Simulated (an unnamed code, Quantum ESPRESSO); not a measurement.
# H (I4/mmm): third-order response, part 3 of 3

Which lines does H (I4/mmm) show in Raman and infrared spectra?

Quantum ESPRESSO 8.0 development, patched; DFT LDA, scalar-relativistic, plane waves, PseudoDojo norm-conserving pseudopotentials.

So far. Step 5 (Zone-centre response): The acoustic modes at Γ come out as far as 1.4 cm⁻¹ from zero, where they should vanish, a small numerical error; the Born charges miss their sum rule by 4.0e-5 e, which is good. Step 6 (Modes with the sum rule): The rule moves no optical mode by more than 0.1 cm⁻¹. The relaxed cell has a = 2.813, c = 3.853 Å (conventional setting).

**8. Sum rules set otherwise: a sum rule for molecules or wires on a crystal**

This rule also removes rotations, which suits wires and not a crystal; it is tried to see the harm.

The input, dynmat.in:

```
&INPUT
  fildyn = 'g.dyn'
  asr    = 'one-dim'
  fileig = 'dynmat.eig'
  lperm  = .true.
/
```

Launch:

```sh
> dynmat.x -in dynmat.in > dynmat.out
```

Log:

```text
[banner, memory and clock lines left out]
Program DYNMAT v.8.0dev

     Reading Dynamical Matrix from file g.dyn
     ...Force constants read
     ...epsilon and Z* read
     ...Raman cross sections read
asr rotation axis in 1D system=    3
     Acoustic Sum Rule: || Z*(ASR) - Z*(orig)|| =    3.938981E-05
     Acoustic Sum Rule: ||dyn(ASR) - dyn(orig)||=    1.989975E-07
     Message from routine dynmat:
     WARNING: the charges keep any dipole. Ignore the strengths of the modes set to zero; with q typed a rigid rotation may get a frequency
     A direction for q was not specified:TO-LO splitting will be absent

     Polarizability (A^3 units)
     multiply by 0.747198 for Clausius-Mossotti correction (not under assume_isolated = 'mt')
         1.065202    0.000000    0.000000
         0.000000    1.065202    0.000000
         0.000000    0.000000    1.563333

     IR activities are in (D/A)^2/amu units
     Raman activities are in A^4/amu units
     multiply Raman by 0.311705 for Clausius-Mossotti correction (not under assume_isolated = 'mt')

# mode   [cm-1]    [THz]      IR          Raman   depol.fact
    1     -0.00   -0.0000    0.0000         0.0000    0.7500
    2      0.00    0.0000    0.0000         0.0000    0.1361
    3      0.00    0.0000    0.0000         0.0000    0.3623
    4    214.73    6.4375    0.0000        37.5250    0.7500
    5    214.73    6.4375    0.0000        37.5250    0.7500
    6   4072.01  122.0758    0.0000       753.0398    0.0411

Electronic dielectric permittivity tensor (relative, adimensional)
         1.878117    0.000000    0.000000
         0.000000    1.878117    0.000000
         0.000000    0.000000    2.288759

 ... with zone-center polar mode contributions
         1.878117   -0.000000    0.000000
        -0.000000    1.878117    0.000000
         0.000000    0.000000    2.288759
```

The program raised no error, yet the settings are not those of a careful run.

The fault: a sum rule for molecules or wires on a crystal; here no optical mode moves by more than 0.1 cm⁻¹.

Zone-centre frequencies as printed; negative means imaginary. Modes:

```csv
mode,frequency (cm⁻¹)
1,0
2,0
3,0
4,214.7
5,214.7
6,4072
```

**9. The same in the unnamed code**

A second program on the same cell, potentials, cutoff and meshes tests the implementation of the phonon response, not its convergence. Its field response is summed in its own way. Its k mesh is centred on Γ.

This step: DFT LDA, scalar-relativistic, plane waves, PseudoDojo norm-conserving pseudopotentials (unnamed code).

The input, input.yaml:

```yaml
crystal:
  lattice:
    - [-1.406386117, 1.406386117, 1.926728586]
    - [1.406386117, -1.406386117, 1.926728586]
    - [1.406386117, 1.406386117, -1.926728586]
  atoms:
    - { symbol: H, position: [0.9000819648, 0.9000819648, 0.0] }
    - { symbol: H, position: [0.0999180352, 0.0999180352, 0.0] }
kpoints:
  mp_grid: { grid: [8, 8, 8] }
hamiltonian:
  xc: lda
  pseudopotentials: { kind: nc, accuracy: standard }
scf:
  occupations: { method: fixed }
output:
  eigenvalues: true
basis:
  ecutwfc: 1006.821
phonons:
  method: dfpt
  dielectric: true
  rigid_motions: translations
  raman: true
```

Launch:

```sh
> dft run input.yaml --threads 2 --pin off --max-ram 4096MiB --backend cpu --events-out ev --progress --plain --runs-dir out
```

Log:

```text
Warning: basis.ecutwfc = 1006.821 eV is below the records' recommended 1006.821291 eV, and the density's cutoff is lower with it unless basis.ecutrho_ratio is high enough to keep the records' density cutoff: compare with a run at a higher cutoff
Engine: dft, x86_64-unknown-linux-gnu
Pseudopotentials: kind: nc
Pseudopotential: H, nc, valence charge 1, recommended cutoff 1006.821291 eV (normal), H.nc.paw (PseudoDojo's, or run here from an input of PseudoDojo's; its table is named by hamiltonian.pseudopotentials.accuracy)
Functional definition: SPW92
  exchange = slater_x
  correlation = pw_c
Crystal: 2 atoms, lattice volume = 15.244 Å³
Basis set: ecut = 1006.821 eV, 1097 PW (Γ), exchange–correlation on 60×60×60 points (8 copies of the dense FFT grid, shifted against one another)
Bands: 5, of which v1, the nominal top of the filled ones, is band 1 counted from 1 (0 counted from 0)
Symmetry: 16 space group operations
k-points: 150 of 512 (irreducible under 2 space group operations, time reversal used)
Non-local potential: H, projectors of the file, l = 0: 2, l = 1: 1
Initial density: superposition of atomic densities (chi_scale 0.1, normalization cell)
Initial wavefunctions: pseudopotential atomic-orbital guess
Functional: x = slater, c = lda
SCF iter   1: F=—  HF=-31.559795 eV  |F-HF|=—  |Δ(HF+E_count)|=         —  Δρ=1.07e-1  dr2=1.25e0  ethr=3.10e-3  ⟨swp⟩=3.8  Hψ=5944  notcnv=0  defer=235
preconditioner: auto → none  [insulator: Δε(μ)=8.642 eV  Ē_g=19.745 eV  n_scr=0 (ndim 8)  ℏωp=13.5 eV  f_vac=0.000  ε∞_Penn≈1.5]
SCF iter   2: F=—  HF=-31.137216 eV  |F-HF|=—  |Δ(HF+E_count)|=   4.23e-1  Δρ=3.94e-2  dr2=1.75e-1  ethr=3.10e-3  ⟨swp⟩=3.3  Hψ=2449  notcnv=0  defer=294
SCF iter   3: F=—  HF=-31.067185 eV  |F-HF|=—  |Δ(HF+E_count)|=   7.00e-2  Δρ=1.20e-3  dr2=8.67e-5  ethr=3.10e-3  ⟨swp⟩=3.0  Hψ=1284  notcnv=0  defer=295
SCF iter   4: F=—  HF=-31.067180 eV  |F-HF|=—  |Δ(HF+E_count)|=   5.00e-6  Δρ=1.47e-4  dr2=2.81e-6  ethr=4.34e-6  ⟨swp⟩=2.6  Hψ=1126  notcnv=0  defer=298
SCF iter   5: F=—  HF=-31.067181 eV  |F-HF|=—  |Δ(HF+E_count)|=   6.29e-7  Δρ=1.05e-5  dr2=1.01e-8  ethr=1.41e-7  ⟨swp⟩=1.7  Hψ=858  notcnv=0  defer=134
SCF iter   6: F=—  HF=-31.067181 eV  |F-HF|=—  |Δ(HF+E_count)|=   6.19e-8  Δρ=9.68e-7  dr2=5.84e-11  ethr=5.00e-12  ⟨swp⟩=7.5  Hψ=4298  notcnv=0
SCF iter   7: F=-31.067181 eV  HF=-31.067181 eV  |F-HF|=1.56e-13  |Δ(HF+E_count)|=  1.32e-11  Δρ=9.00e-8  dr2=8.94e-13  ethr=2.92e-12  ⟨swp⟩=3.6  Hψ=2243  notcnv=0
SCF 1 converged in 7 iterations: F = -31.067181 eV  dr2 = 8.94e-13
NSCF: frozen V_eff on 2 k-points
DFPT response loops at Γ: preconditioner auto → none (the input reference at scf.mixing.eps_inf says where Resta's filter doesn't serve); β = 0.50; Broyden in place of MSR1
── the response to a field inside a basis, on 10×10×10 k-points: an SCF that follows is theirs, and a resumed run solves both again ──
Bands: 2, of which v1, the nominal top of the filled ones, is band 1 counted from 1 (0 counted from 0)
k-points: 99 of 1000
Initial density: handed on by an earlier stage of this run
Initial wavefunctions: pseudopotential atomic-orbital guess (no wavefunctions were taken with the density)
Eigensolver: Dense (99 Hₖ)
SCF iter   1: F=—  HF=-31.067221 eV  |F-HF|=—  |Δ(HF+E_count)|=         —  Δρ=6.84e-5  dr2=7.96e-8  ethr=1.00e-1
preconditioner: auto → none  [insulator: Δε(μ)=7.381 eV  Ē_g=11.651 eV  n_scr=0 (ndim 8)  ℏωp=13.5 eV  f_vac=0.000  ε∞_Penn≈2.3]
SCF iter   2: F=—  HF=-31.067221 eV  |F-HF|=—  |Δ(HF+E_count)|=   1.07e-7  Δρ=3.43e-5  dr2=1.95e-8  ethr=3.98e-9
SCF iter   3: F=-31.067221 eV  HF=-31.067221 eV  |F-HF|=9.07e-12  |Δ(HF+E_count)|=   3.74e-8  Δρ=5.47e-7  dr2=6.35e-12  ethr=9.76e-10
SCF 1 converged in 3 iterations: F = -31.067221 eV  dr2 = 6.35e-12
DFPT response loops at Γ: mixed as the last ones told, above
DFPT response loops at Γ: mixed as the last ones told, above
DFPT response loops at Γ: mixed as the last ones told, above
SCF converged after 7 iterations
Free energy (F): -31.067181 eV
Harris-Foulkes:  -31.067181 eV  (|F-HF|=1.56e-13)
Internal energy: -31.067181 eV  (E = F + TS)
E sigma→0 (E₀):  -31.067181 eV
Fermi energy:    -6.108366 eV
--- Per-component energies (eV) ---
  E_band       = -15.702158
  E_kinetic    = 28.989590
  E_local      = -30.583341  (includes V_loc(G=0)·N_el)
  E_nonlocal   = -4.990175
  E_hartree    = 7.116045
  E_xc         = -17.879909
  E_vxc        = -23.350318  (∫ρ·V_xc dr)
  E_ewald      = -13.719391
  E_smearing   = -0.000000  (= −TS)
  E_closure    = 0.000000  (closes the sum)
  Σ components = -31.067181   (vs F -31.067181, Δ=0.00e0)
--- Band table (eV; the first three rows and the last of 150) ---
  k-point 0: bands = ["-10.9666", "10.5164", "13.0355", "21.3890", "21.3890"]
  k-point 1: bands = ["-10.5318", "9.3223", "11.8689", "18.7403", "19.6939"]
  k-point 2: bands = ["-9.3206", "7.0947", "9.9366", "15.9752", "16.7616"]
  k-point 149: bands = ["-6.1084", "1.5955", "9.5421", "12.2967", "12.2967"]
--- Phonons (Γ-DFPT): 2 representative perturbations + reference, on 150 of 512 k-points (Σ response iterations 7) ---
  k mesh reduced under 2 symmetry operations, with k and −k counted as one. Each operation leaves every solved perturbation unchanged. A smaller set is not considered because the run solves the response to a homogeneous field
  ASR residual: 1.410e-5 → 0.000e0 eV/Å²; symmetrization residual: 8.112e-8 eV/Å²
  ASR residual per site (eV/Å²): 1.41e-5 1.41e-5
  Γ frequencies (cm⁻¹): 0.00 0.00 0.00 214.70 214.70 4072.01
  ε∞ (high-frequency dielectric tensor):
        1.877561    -0.000000     0.000000
        0.000000     1.877561     0.000000
        0.000000     0.000000     2.288009
  ε⁰ (static dielectric tensor: ions relaxed, cell fixed):
        1.877561    -0.000000     0.000000
        0.000000     1.877561     0.000000
        0.000000     0.000000     2.288009
  ε⁰ − ε∞ (ionic part):
        0.000000     0.000000     0.000000
        0.000000     0.000000     0.000000
        0.000000     0.000000     0.000000
  softest optical mode at Γ: 214.70 cm⁻¹; the repairs (sum rule, projections) moved no ω² at Γ by more than (1.98 cm⁻¹)²
  Born effective charges Z* (e; rows j = field, columns β = displacement):
    site 0:
         0.00000    0.00000    0.00000
         0.00000    0.00000    0.00000
        -0.00000    0.00000    0.00000
    site 1:
         0.00000    0.00000    0.00000
         0.00000    0.00000    0.00000
         0.00000    0.00000    0.00000
  Z* charge neutrality: 6.178e-6 e pre-enforcement
  k-mesh period / interband length: 22.2 Å / 0.91 Å = 24.25 at k = (0.0000, -0.5000, 0.0000), direct gap 8.730 eV — 14 or more, which is no proof of convergence
  Raman tensors (in the event stream and the table raman_tensors.tsv): an entry may err by 1.2e-3 Å², one of the second-order susceptibility by 1.0e-20 pm/V (basis, points and sum rule); their sum over the sites missed zero by 1.776e-15 Å² ahead of its enforcement
  optical modes at Γ without the LO–TO term, one row a degenerate level:
      ω (cm⁻¹)  modes    IR ((D/Å)²/amu)  static Raman (Å⁴/amu)  depolarisation
        214.70      2             0.0000                75.0442           0.750
       4072.01      1             0.0000               753.0954           0.041
  optical modes at Γ + LO–TO along q̂ = [1.0000, 0.0000, 0.0000]:
      ω (cm⁻¹)  modes    IR ((D/Å)²/amu)  static Raman (Å⁴/amu)  depolarisation
        214.70      2             0.0000                75.0442           0.750
       4072.01      1             0.0000               753.0954           0.041
  optical modes at Γ + LO–TO along q̂ = [0.0000, 1.0000, 0.0000]:
      ω (cm⁻¹)  modes    IR ((D/Å)²/amu)  static Raman (Å⁴/amu)  depolarisation
        214.70      2             0.0000                75.0442           0.750
       4072.01      1             0.0000               753.0954           0.041
  optical modes at Γ + LO–TO along q̂ = [0.0000, 0.0000, 1.0000]:
      ω (cm⁻¹)  modes    IR ((D/Å)²/amu)  static Raman (Å⁴/amu)  depolarisation
        214.70      2             0.0000                75.0442           0.750
       4072.01      1             0.0000               753.0954           0.041
```

Elapsed: 13 s, on 2 threads; peak memory 0.44 GiB; 25 s of CPU time.

Read from the output:

- sum-rule residual before enforcement: 1.41e-5 eV/Å²
- miss of the charge sum rule: 6.18e-6 e
- mean high-frequency dielectric constant: 2.014

Activity x (w_L - w)^4 (n + 1)/w, 532 nm, 300 K. Raman lines, with heights relative to the strongest:

```csv
position (cm⁻¹),label,"Stokes intensity, strongest 100"
215,Eg,100
4072,A1g,13
```

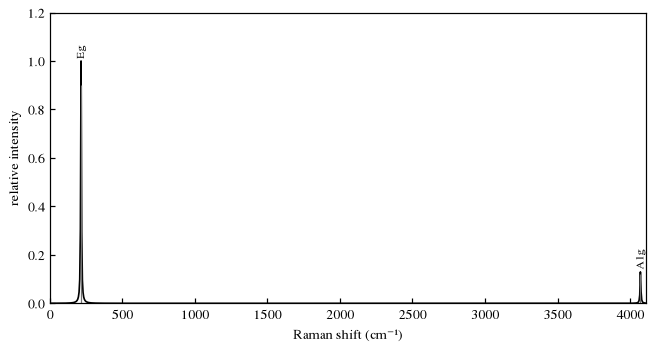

The Raman spectrum, broadened with Lorentzians of width 6 cm⁻¹; bars mark the lines.

**10. The two compared: QE PseudoDojo and the unnamed code, PseudoDojo**

Worked out from the results:

- root-mean-square difference: 0.02 cm⁻¹
- largest difference: 0.03 cm⁻¹

Frequencies side by side, by row:

| q (reciprocal lattice) | mode | QE PseudoDojo (cm⁻¹) | unnamed code, PseudoDojo (cm⁻¹) |
| --- | --- | --- | --- |
| 0 0 0 | 1 | 0 | 0 |
| 0 0 0 | 2 | 0 | 0 |
| 0 0 0 | 3 | 0 | 0 |
| 0 0 0 | 4 | 214.7 | 214.7 |
| 0 0 0 | 5 | 214.7 | 214.7 |
| 0 0 0 | 6 | 4072 | 4072 |

The two runs side by side. Further quantities:

```csv
quantity,QE PseudoDojo,"unnamed code, PseudoDojo"
mean ε∞,2.015,2.014
"largest Born charge in size (e; the first before, the second after the charge sum rule)",0,0
summed IR intensity ((D/Å)²/amu),0,0
summed Raman activity (Å⁴/amu),828.1,828.1
```

At the zone centre the largest difference (acoustic modes at Γ apart) is 7.4e-4 % of the highest mode.

**11. Summary of results**

```json
{"space group after relaxation": "I4/mmm", "volume per atom": "7.62 Å³", "gap on the k-mesh": "7.18 eV", "highest optical zone-centre mode (no LO-TO term)": "4072 cm⁻¹", "lowest optical zone-centre mode": "214.7 cm⁻¹", "mean high-frequency dielectric constant": "2.02", "imaginary optical modes at the zone centre (no q mesh in this session)": "none", "largest difference from the unnamed code, PseudoDojo": "0.03 cm⁻¹"}
```

The largest Raman activity of H (I4/mmm) lies at 4072 cm⁻¹. At the LDA level the optical modes of H (I4/mmm) at the zone centre run from 215 to 4072 cm⁻¹. QE PseudoDojo and the unnamed code, PseudoDojo agree to 0.03 cm⁻¹ (7.4e-4 % of the highest mode compared) on all solved modes but the acoustic ones at Γ. These are harmonic frequencies at zero temperature: anharmonic shifts and linewidths and thermal expansion are left out. The build is a development version in which the Raman tensors of release 7.5 are mended; dynmat.x leaves out the electro-optic term of LO lines. The structure comes from a database and need not be the phase that is stable at ambient conditions.

[Host names and launcher messages were left out of these logs when they were recorded.]

[Logs are printed without paths, hosts, clocks, repeated set-up lines and the standing remarks that a program may print on its own settings, such as how far it seeks lower states.]

[Hosts, paths, dates, database ids (printed as entryN), source tags and the programs' standing remarks are cut or masked in the printed files.]
